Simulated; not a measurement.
## Elastic-constant calculation of ZnCu

ZnCu (Pm-3m, 2 atoms in the cell), computed with DFT, PBEsol, PAW with the program's default frozen-core files, scalar-relativistic; elastic constants from stresses of strained cells, no spin polarisation.

The structure derives from an entry of the Crystallography Open Database. It belongs to a series of runs on one base structure; here: under 2 GPa. Figures and captions count atoms from 1; the log counts them from 0 in places.

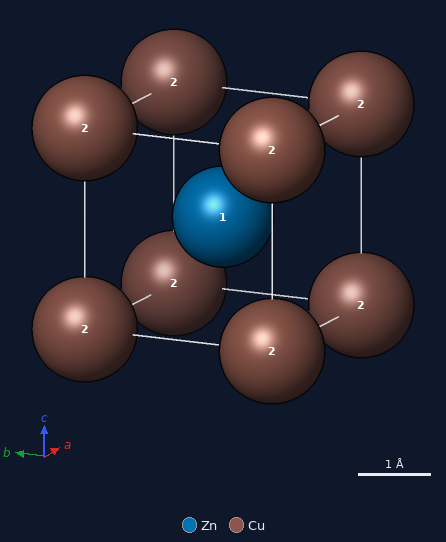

The input geometry (spheres-only view of the cell of the calculation, seen at an oblique angle; atoms are numbered from 1 in the order of the input).

## Input
```yaml
crystal:
  lattice:
    - [2.89473301931, 0.0, 0.0]
    - [0.0, 2.89473301931, 0.0]
    - [0.0, 0.0, 2.89473301931]
  atoms:
    - { symbol: Zn, position: [0.5, 0.5, 0.5] }
    - { symbol: Cu, position: [0.0, 0.0, 0.0] }
kpoints:
  mp_grid: { grid: [16, 16, 16] }
scf:
  occupations: { method: fermi_dirac, width: 0.1 }
hamiltonian:
  xc: pbesol
  pseudopotentials: { kind: paw }
elastic:
  mode: relaxed_ion
  stencil: two_point
  amplitude: 0.005
```

Machine: 1 thread of Arm Neoverse V2, 24 GiB of memory available, shared host.

Launched with:
```bash
dft run input.yaml --threads 1 --pin off --max-ram 3072MiB --backend cpu --events-out ev --progress --plain --runs-dir out
```

## The program's output
```
Engine: dft, aarch64-unknown-linux-gnu
Pseudopotentials: kind: paw
Pseudopotential: Zn, paw, valence charge 12, recommended cutoff 420 eV (normal), Zn.paw
Pseudopotential: Cu, paw, valence charge 19, recommended cutoff 420 eV (normal), Cu.paw
Functional definition: PBEsol
  exchange = pbesol_x
  correlation = pbesol_c
Crystal: 2 atoms, lattice volume = 24.256 Å³
Basis set: ecut = 420 eV, 461 PW (Γ), exchange–correlation on 40×40×40 points (8 copies of the dense FFT grid, shifted against one another)
Bands: 20, of which v1, the nominal top of the filled ones, is band 16 counted from 1 (15 counted from 0)
Symmetry: 48 space group operations
Space group: Pm-3m (ITA 221), of the structure as read, at distance tolerance 2.9e-5 Å
k-points: 165 of 4096
Non-local potential: Zn, projectors of the file, l = 0: 2, l = 1: 2, l = 2: 3, l = 3: 1
Non-local potential: Cu, projectors of the file, l = 0: 3, l = 1: 2, l = 2: 3, l = 3: 1
PAW form: soft (Blöchl's): semilocal exchange-correlation on the pseudo side does not see the compensation charge
PAW frozen core: Zn, regenerated for the run's functional, and the local potential with it (the file was generated under x = pbe(κ = 0.804, μ = 0.2195149727645171), c = pbe(β = 0.06672455060314922))
PAW frozen core: Cu, regenerated for the run's functional, and the local potential with it (the file was generated under x = pbe(κ = 0.804, μ = 0.2195149727645171), c = pbe(β = 0.06672455060314922))
PAW one-centre angular grid: Zn, 590 points (default); XC on 64 Gauss nodes
PAW one-centre angular grid: Cu, 590 points (default); XC on 64 Gauss nodes
Initial density: superposition of atomic densities (neutral atoms: chi_scale 0, normalization atom), corrected by the library's trained network
Initial wavefunctions: pseudopotential atomic-orbital guess
Functional: x = pbesol(κ = 0.804, μ = 0.12345679012345678), c = pbesol(β = 0.046)
SCF iter   1: F=—  HF=-9869.893737 eV  |F-HF|=—  |Δ(HF+E_count)|=         —  Δρ=1.39e-2  dr2=2.52e-2  ethr=1.77e-3  ⟨swp⟩=5.3  Hψ=14000  notcnv=0
preconditioner: auto → none  [metal: Δε(μ)=0.028 eV  Ē_g=13.103 eV  σ=0.100 eV  W_gap=0.07  n_scr=6 (ndim 8)  ℏωp=36.2 eV  f_vac=0.000  D(μ)=0.51/eV (n_scr^D=0)  sad-step TF]
SCF iter   2: F=—  HF=-9869.888751 eV  |F-HF|=—  |Δ(HF+E_count)|=   4.99e-3  Δρ=2.81e-3  dr2=1.22e-3  ethr=8.13e-5  ⟨swp⟩=2.1  Hψ=6296  notcnv=0  defer=23
SCF iter   3: F=—  HF=-9869.888441 eV  |F-HF|=—  |Δ(HF+E_count)|=   3.10e-4  Δρ=1.01e-3  dr2=1.38e-4  ethr=3.95e-6  ⟨swp⟩=1.1  Hψ=3372  notcnv=0  defer=23
SCF iter   4: F=—  HF=-9869.888393 eV  |F-HF|=—  |Δ(HF+E_count)|=   4.82e-5  Δρ=1.63e-4  dr2=3.35e-6  ethr=4.45e-7  ⟨swp⟩=2.4  Hψ=5148  notcnv=0  defer=23
SCF iter   5: F=—  HF=-9869.888383 eV  |F-HF|=—  |Δ(HF+E_count)|=   9.90e-6  Δρ=4.79e-5  dr2=2.61e-7  ethr=1.08e-8  ⟨swp⟩=2.0  Hψ=5161  notcnv=0  defer=23
SCF iter   6: F=—  HF=-9869.888383 eV  |F-HF|=—  |Δ(HF+E_count)|=   2.25e-7  Δρ=8.73e-6  dr2=5.41e-9  ethr=8.42e-10  ⟨swp⟩=2.0  Hψ=5239  notcnv=0  defer=23
SCF iter   7: F=—  HF=-9869.888383 eV  |F-HF|=—  |Δ(HF+E_count)|=   6.56e-9  Δρ=9.63e-7  dr2=1.08e-10  ethr=1.75e-11  ⟨swp⟩=2.0  Hψ=5833  notcnv=0  defer=23
SCF iter   8: F=—  HF=-9869.888383 eV  |F-HF|=—  |Δ(HF+E_count)|=  1.76e-10  Δρ=5.62e-8  dr2=2.31e-13  ethr=3.49e-13 (applied; sched 1.00e-12)  ⟨swp⟩=2.5  Hψ=5929  notcnv=0  defer=23
SCF iter   9: F=-9869.888383 eV  HF=-9869.888383 eV  |F-HF|=0.00e0  |Δ(HF+E_count)|=  1.82e-12  Δρ=1.84e-9  dr2=4.13e-16  ethr=1.00e-12  ⟨swp⟩=5.0  Hψ=12371  notcnv=0
SCF 1 converged in 9 iterations: F = -9869.888383 eV  dr2 = 4.13e-16
  greatest PAW one-centre occupation: 1.000 electrons in one spin orbital (limit 2), on the Cu atom at site 1 (counted from 0), in its partial waves of l = 0
Crystal: 2 atoms, lattice volume = 24.135 Å³
Symmetry: 16 space group operations
k-points: 405 of 4096
Initial density: handed on by an earlier stage of this run
Initial wavefunctions: those handed on with the density
iter 1 solved again at ethr=1.71e-6 eV; its pass at ethr=3.10e-3 eV (dr2=5.31e-4 eV) is discarded
SCF iter   1: F=—  HF=-9869.886677 eV  |F-HF|=—  |Δ(HF+E_count)|=         —  Δρ=1.75e-3  dr2=5.23e-4  ethr=1.71e-6  ⟨swp⟩=2.1  Hψ=41161  notcnv=0  defer=3
preconditioner: auto → none  [metal: Δε(μ)=0.017 eV  Ē_g=13.201 eV  σ=0.100 eV  W_gap=0.04  n_scr=6 (ndim 8)  ℏωp=36.2 eV  f_vac=0.000  D(μ)=0.50/eV (n_scr^D=0)]
SCF iter   2: F=—  HF=-9869.886581 eV  |F-HF|=—  |Δ(HF+E_count)|=   9.62e-5  Δρ=2.15e-4  dr2=4.43e-6  ethr=1.69e-6  ⟨swp⟩=2.1  Hψ=10264  notcnv=0  defer=3
SCF iter   3: F=—  HF=-9869.886569 eV  |F-HF|=—  |Δ(HF+E_count)|=   1.25e-5  Δρ=1.36e-4  dr2=3.46e-6  ethr=1.43e-8  ⟨swp⟩=2.0  Hψ=14360  notcnv=0  defer=3
SCF iter   4: F=—  HF=-9869.886566 eV  |F-HF|=—  |Δ(HF+E_count)|=   2.93e-6  Δρ=2.25e-5  dr2=4.18e-8  ethr=1.12e-8  ⟨swp⟩=2.6  Hψ=12667  notcnv=0  defer=3
SCF iter   5: F=—  HF=-9869.886567 eV  |F-HF|=—  |Δ(HF+E_count)|=   1.43e-6  Δρ=1.29e-5  dr2=1.66e-8  ethr=1.35e-10  ⟨swp⟩=2.0  Hψ=12657  notcnv=0  defer=3
SCF iter   6: F=—  HF=-9869.886567 eV  |F-HF|=—  |Δ(HF+E_count)|=   6.45e-9  Δρ=5.06e-6  dr2=3.10e-9  ethr=5.34e-11  ⟨swp⟩=2.8  Hψ=13174  notcnv=0  defer=3
SCF iter   7: F=—  HF=-9869.886567 eV  |F-HF|=—  |Δ(HF+E_count)|=  9.97e-10  Δρ=1.15e-6  dr2=1.75e-10  ethr=1.00e-11  ⟨swp⟩=2.4  Hψ=13160  notcnv=0  defer=3
SCF iter   8: F=—  HF=-9869.886567 eV  |F-HF|=—  |Δ(HF+E_count)|=  1.09e-11  Δρ=1.37e-7  dr2=2.55e-12  ethr=5.64e-13 (applied; sched 1.00e-12)  ⟨swp⟩=2.1  Hψ=12699  notcnv=0  defer=10
SCF iter   9: F=-9869.886567 eV  HF=-9869.886567 eV  |F-HF|=1.82e-12  |Δ(HF+E_count)|=  3.64e-12  Δρ=1.16e-8  dr2=1.71e-14  ethr=1.00e-12  ⟨swp⟩=3.8  Hψ=35955  notcnv=0
SCF 2 converged in 9 iterations: F = -9869.886567 eV  dr2 = 1.71e-14
Crystal: 2 atoms, lattice volume = 24.378 Å³
iter 1 solved again at ethr=3.78e-9 eV; its pass at ethr=3.10e-3 eV (dr2=1.17e-6 eV) is discarded
SCF iter   1: F=—  HF=-9869.889608 eV  |F-HF|=—  |Δ(HF+E_count)|=         —  Δρ=4.79e-4  dr2=1.18e-6  ethr=3.78e-9  ⟨swp⟩=2.0  Hψ=40591  notcnv=0  defer=1
preconditioner: auto → none  [metal: Δε(μ)=0.011 eV  Ē_g=13.132 eV  σ=0.100 eV  W_gap=0.03  n_scr=6 (ndim 8)  ℏωp=36.1 eV  f_vac=0.000  D(μ)=0.51/eV (n_scr^D=0)]
SCF iter   2: F=—  HF=-9869.889636 eV  |F-HF|=—  |Δ(HF+E_count)|=   2.75e-5  Δρ=2.39e-4  dr2=2.88e-7  ethr=3.78e-9  ⟨swp⟩=1.0  Hψ=8059  notcnv=0  defer=1
SCF iter   3: F=—  HF=-9869.889642 eV  |F-HF|=—  |Δ(HF+E_count)|=   6.18e-6  Δρ=8.49e-6  dr2=7.49e-9  ethr=9.30e-10  ⟨swp⟩=1.0  Hψ=8059  notcnv=0  defer=1
SCF iter   4: F=—  HF=-9869.889642 eV  |F-HF|=—  |Δ(HF+E_count)|=   1.45e-9  Δρ=7.90e-7  dr2=8.23e-11  ethr=2.41e-11  ⟨swp⟩=2.0  Hψ=13749  notcnv=0  defer=1
SCF iter   5: F=—  HF=-9869.889642 eV  |F-HF|=—  |Δ(HF+E_count)|=  1.82e-11  Δρ=2.46e-7  dr2=8.68e-12  ethr=2.65e-13 (applied; sched 1.00e-12)  ⟨swp⟩=2.1  Hψ=11522  notcnv=0  defer=22
SCF iter   6: F=—  HF=-9869.889642 eV  |F-HF|=—  |Δ(HF+E_count)|=  1.82e-12  Δρ=3.37e-8  dr2=8.10e-14  ethr=1.00e-12  ⟨swp⟩=3.8  Hψ=36546  notcnv=0
SCF iter   7: F=-9869.889642 eV  HF=-9869.889642 eV  |F-HF|=0.00e0  |Δ(HF+E_count)|=  3.64e-12  Δρ=8.76e-9  dr2=5.32e-15  ethr=1.00e-12  ⟨swp⟩=4.0  Hψ=26815  notcnv=0
SCF 3 converged in 7 iterations: F = -9869.889642 eV  dr2 = 5.32e-15
Symmetry: 8 space group operations
k-points: 657 of 4096
iter 1 solved again at ethr=2.33e-8 eV; its pass at ethr=3.10e-3 eV (dr2=7.21e-6 eV) is discarded
SCF iter   1: F=—  HF=-9869.888197 eV  |F-HF|=—  |Δ(HF+E_count)|=         —  Δρ=3.10e-4  dr2=3.25e-6  ethr=2.33e-8  ⟨swp⟩=3.1  Hψ=74561  notcnv=0  defer=6
preconditioner: auto → none  [metal: Δε(μ)=0.008 eV  Ē_g=13.170 eV  σ=0.100 eV  W_gap=0.02  n_scr=6 (ndim 8)  ℏωp=36.2 eV  f_vac=0.000  D(μ)=0.51/eV (n_scr^D=0)]
SCF iter   2: F=—  HF=-9869.888196 eV  |F-HF|=—  |Δ(HF+E_count)|=   5.45e-7  Δρ=1.47e-4  dr2=6.77e-7  ethr=1.05e-8  ⟨swp⟩=1.0  Hψ=13079  notcnv=0  defer=6
SCF iter   3: F=—  HF=-9869.888197 eV  |F-HF|=—  |Δ(HF+E_count)|=   1.22e-6  Δρ=6.52e-6  dr2=1.16e-9  ethr=2.18e-9  ⟨swp⟩=2.2  Hψ=18324  notcnv=0  defer=6
SCF iter   4: F=—  HF=-9869.888197 eV  |F-HF|=—  |Δ(HF+E_count)|=   4.90e-9  Δρ=2.05e-6  dr2=5.84e-10  ethr=3.74e-12  ⟨swp⟩=2.0  Hψ=22387  notcnv=0  defer=6
SCF iter   5: F=—  HF=-9869.888197 eV  |F-HF|=—  |Δ(HF+E_count)|=  2.13e-10  Δρ=3.32e-7  dr2=1.13e-11  ethr=1.89e-12  ⟨swp⟩=2.0  Hψ=20432  notcnv=0  defer=6
SCF iter   6: F=—  HF=-9869.888197 eV  |F-HF|=—  |Δ(HF+E_count)|=  1.82e-12  Δρ=6.33e-8  dr2=3.77e-13  ethr=3.63e-14 (applied; sched 1.00e-12)  ⟨swp⟩=2.3  Hψ=21356  notcnv=0  defer=65
SCF iter   7: F=—  HF=-9869.888197 eV  |F-HF|=—  |Δ(HF+E_count)|=    0.00e0  Δρ=3.34e-8  dr2=1.35e-13  ethr=1.00e-12  ⟨swp⟩=4.5  Hψ=48633  notcnv=0
SCF iter   8: F=-9869.888197 eV  HF=-9869.888197 eV  |F-HF|=0.00e0  |Δ(HF+E_count)|=  1.82e-12  Δρ=2.89e-9  dr2=5.43e-16  ethr=1.00e-12  ⟨swp⟩=4.1  Hψ=44658  notcnv=0
SCF 4 converged in 8 iterations: F = -9869.888197 eV  dr2 = 5.43e-16
iter 1 solved again at ethr=8.82e-10 eV; its pass at ethr=3.10e-3 eV (dr2=2.74e-7 eV) is discarded
SCF iter   1: F=—  HF=-9869.888195 eV  |F-HF|=—  |Δ(HF+E_count)|=         —  Δρ=2.33e-4  dr2=2.74e-7  ethr=8.82e-10  ⟨swp⟩=2.2  Hψ=65320  notcnv=0  defer=3
SCF iter   2: F=—  HF=-9869.888196 eV  |F-HF|=—  |Δ(HF+E_count)|=   4.27e-7  Δρ=1.17e-4  dr2=6.83e-8  ethr=8.82e-10  ⟨swp⟩=1.0  Hψ=13074  notcnv=0  defer=3
SCF iter   3: F=—  HF=-9869.888197 eV  |F-HF|=—  |Δ(HF+E_count)|=   1.57e-6  Δρ=1.34e-6  dr2=2.19e-10  ethr=2.20e-10  ⟨swp⟩=1.0  Hψ=13074  notcnv=0  defer=3
SCF iter   4: F=—  HF=-9869.888197 eV  |F-HF|=—  |Δ(HF+E_count)|=  5.46e-11  Δρ=2.14e-7  dr2=5.04e-12  ethr=7.07e-13 (applied; sched 1.00e-12)  ⟨swp⟩=2.3  Hψ=22786  notcnv=0  defer=3
SCF iter   5: F=—  HF=-9869.888197 eV  |F-HF|=—  |Δ(HF+E_count)|=    0.00e0  Δρ=6.07e-8  dr2=4.00e-13  ethr=1.62e-14 (applied; sched 1.00e-12)  ⟨swp⟩=2.0  Hψ=20916  notcnv=0  defer=65
SCF iter   6: F=—  HF=-9869.888197 eV  |F-HF|=—  |Δ(HF+E_count)|=    0.00e0  Δρ=3.08e-8  dr2=1.13e-13  ethr=1.00e-12  ⟨swp⟩=4.6  Hψ=47570  notcnv=0
SCF iter   7: F=-9869.888197 eV  HF=-9869.888197 eV  |F-HF|=1.82e-12  |Δ(HF+E_count)|=  1.82e-12  Δρ=3.91e-9  dr2=1.02e-15  ethr=1.00e-12  ⟨swp⟩=4.1  Hψ=42739  notcnv=0
SCF 5 converged in 7 iterations: F = -9869.888197 eV  dr2 = 1.02e-15
SCF converged after 9 iterations
Free energy (F): -9869.888383 eV
Harris-Foulkes:  -9869.888383 eV  (|F-HF|=0.00e0)
Internal energy: -9869.872040 eV  (E = F + TS)
E sigma→0 (E₀):  -9869.880211 eV
Entropy (-TS):   -0.016344 eV (-8.172 meV/atom)
Fermi energy:    15.323862 eV
--- Per-component energies (eV) ---
  E_band       = -295.377804
  E_kinetic    = 433.262586
  E_local      = -5665.719900  (includes V_loc(G=0)·N_el)
  E_nonlocal   = 1003.374389
  E_hartree    = 2472.144045
  E_xc         = -226.703177
  E_vxc        = -170.497936  (∫ρ·V_xc dr)
  E_paw        = -3413.932900  (= ΣΔE_a)
  E_vpaw       = -840.085013  (= ΣTr[D̂ρ^β])
  E_aug_tail   = -0.000022  (compensation charges beyond the density's cutoff)
  E_ewald      = -4473.300618
  E_core_change = 1.003557  (= ΣΔE_core)
  E_smearing   = -0.016344  (= −TS)
  E_closure    = 0.000000  (closes the sum)
  Σ components = -9869.888383   (vs F -9869.888383, Δ=0.00e0)
--- Forces (eV/Å), atoms counted from 1 ---
  atom   1  Zn     0.00000000     0.00000000    -0.00000000
  atom   2  Cu    -0.00000000     0.00000000     0.00000000
  max |Σ_I F_I| component: 3.20e-29 eV/Å
--- Stress (GPa, compression-positive) ---
        2.029866      -0.000000       0.000000
       -0.000000       2.029866       0.000000
        0.000000       0.000000       2.029866
  P = ⅓ Tr σ = 2.0299 GPa (20.299 kbar)
--- Band table (eV; the first three rows and the last of 165) ---
  k-point 0: bands = ["-97.4908", "-55.0104", "-55.0104", "-55.0104", "4.5065", "7.3273", "7.3273", "8.1206", "8.1206", "8.1206", "11.6073", "11.6073", "12.5199", "12.5199", "12.5199", "21.6403", "21.6403", "21.6403", "26.8750", "26.8750"]
  k-point 1: bands = ["-97.4908", "-55.0109", "-55.0103", "-55.0103", "4.5800", "7.3373", "7.3442", "8.1137", "8.1137", "8.1244", "11.6014", "11.6144", "12.4924", "12.4924", "12.5163", "20.9387", "21.7550", "21.7550", "26.9116", "27.3259"]
  k-point 2: bands = ["-97.4907", "-55.0122", "-55.0102", "-55.0102", "4.7988", "7.3658", "7.3934", "8.0943", "8.0943", "8.1352", "11.5845", "11.6316", "12.4163", "12.4163", "12.5061", "19.4711", "22.0925", "22.0925", "27.0220", "27.7453"]
  k-point 164: bands = ["-97.4888", "-55.0209", "-55.0209", "-55.0209", "7.4668", "7.4668", "7.4668", "8.4666", "8.4666", "10.7832", "10.7832", "10.7832", "12.7951", "12.7951", "19.5047", "19.7295", "19.7295", "19.7295", "19.9942", "19.9942"]
--- Elastic constants: 2 strain directions × 2 members + reference (group order 48) ---
  dense FFT box of the reference and of every strained cell: 20×20×20
  strains applied: 11, 23; error gains: componentwise 1.00 (the most a stress slope's error grows in a printed constant), spectral 1.73 (1 for all six strains in a standard setting)
  C = ∂σ_k/∂η_j (tension-positive GPa; Voigt order 11 22 33 23 13 12):
       147.735    146.501    146.501     -0.000     -0.000     -0.000
       146.501    147.735    146.501     -0.000     -0.000     -0.000
       146.501    146.501    147.735     -0.000     -0.000     -0.000
         0.000     -0.000      0.000     99.299      0.000      0.000
         0.000      0.000     -0.000      0.000     99.299      0.000
        -0.000      0.000     -0.000      0.000      0.000     99.299
  reference stress σ⁰ (GPa):     -2.030     -2.030     -2.030     -0.000     -0.000      0.000
  C* (energy form; C + prestress term) asymmetry max|C*_kj − C*_jk| = 5.684e-14 GPa — a small one proves nothing (zero by symmetry where the batch's group is 432, −43m or m−3m); a large one is finite-difference/SCF noise where every solve meets its electron count
  moduli (Voigt/Reuss/Hill, GPa): K = 146.91/146.91/146.91   G = 59.83/1.53/30.68   E = 86.04   ν = 0.402
  mechanically stable: yes (min eigenvalue of sym C = 1.23 GPa)
  strain η (Voigt 11):  stress-route row diagonal C_11 = 147.74 GPa, energy-path curvature d²(F+E_count+ΔE)/dδ²/Ω₀ = 148.14 GPa
         δ    σ_11 (GPa)             F (eV)   n_scf  n_hpsi   n_pw
    -5.000e-3      -2.7778       -9869.8865672       9  172595    484   relax 0 steps, max|allowed force component| 1.58e-30 eV/Å
     5.000e-3      -1.3004       -9869.8896417       7  151841    492   relax 0 steps, max|allowed force component| 3.47e-29 eV/Å
  strain η (Voigt 23):  stress-route row diagonal C_44 = 99.30 GPa, energy-path curvature d²(F+E_count+ΔE)/dδ²/Ω₀ = 100.68 GPa
         δ    σ_23 (GPa)             F (eV)   n_scf  n_hpsi   n_pw
    -5.000e-3      -0.4965       -9869.8881975       8  273978    488   relax 0 steps, max|allowed force component| 5.68e-29 eV/Å
     5.000e-3       0.4965       -9869.8881975       7  236019    488   relax 0 steps, max|allowed force component| 1.58e-30 eV/Å
```

## File elastic.tsv
```
# convention: tension-positive GPa; Voigt order 11 22 33 23 13 12; engineering shear strains; stresses and constants hold the Pulay correction, whose part of sigma0, of c and of each member's stress the lines and columns named pulay_correction_..._gpa give (of
# sigma0_gpa = -2.0298657078e0 -2.0298657078e0 -2.0298657078e0 -1.8528889464e-16 -0.0000000000e0 5.5586668393e-16
# pulay_correction_sigma0_gpa = -1.4709134583e-1 -1.4709134583e-1 -1.4709134583e-1 -0.0000000000e0 2.2618273272e-20 -9.0473093088e-20
# c_energy_asymmetry_gpa = 5.6843418861e-14
# group_order = 48
# error_gain_componentwise = 1.0000000000e0	error_gain_spectral = 1.7320508076e0
# k_voigt_gpa = 1.4691218880e2	k_reuss_gpa = 1.4691218880e2	k_hill_gpa = 1.4691218880e2
# g_voigt_gpa = 5.9826186464e1	g_reuss_gpa = 1.5292991627e0	g_hill_gpa = 3.0677742814e1
# youngs_gpa = 8.6044076951e1	poisson = 4.0238604701e-1
# min_eigenvalue_gpa = 1.2348500857e0	stable = true
# k	c_k1_gpa	c_k2_gpa	c_k3_gpa	c_k4_gpa	c_k5_gpa	c_k6_gpa	c_energy_k1_gpa	c_energy_k2_gpa	c_energy_k3_gpa	c_energy_k4_gpa	c_energy_k5_gpa	c_energy_k6_gpa	pulay_correction_c_k1_gpa	pulay_correction_c_k2_gpa	pulay_correction_c_k3_gpa	pulay_correction_c_k4_gpa	pu
```

## Summary

| quantity | value |
| --- | --- |
| outcome | converged |
| space group (tolerance 0.01 Å) | Pm-3m (221) |
| electrons treated | 31 |
| free energy | −9869.8884 eV |
| Fermi energy | 15.324 eV |
| pressure | 2.03 GPa |
| largest force (length of the vector) | under 0.001 eV/Å |
| wall time | 59 s |
| peak memory | 0.56 GiB |
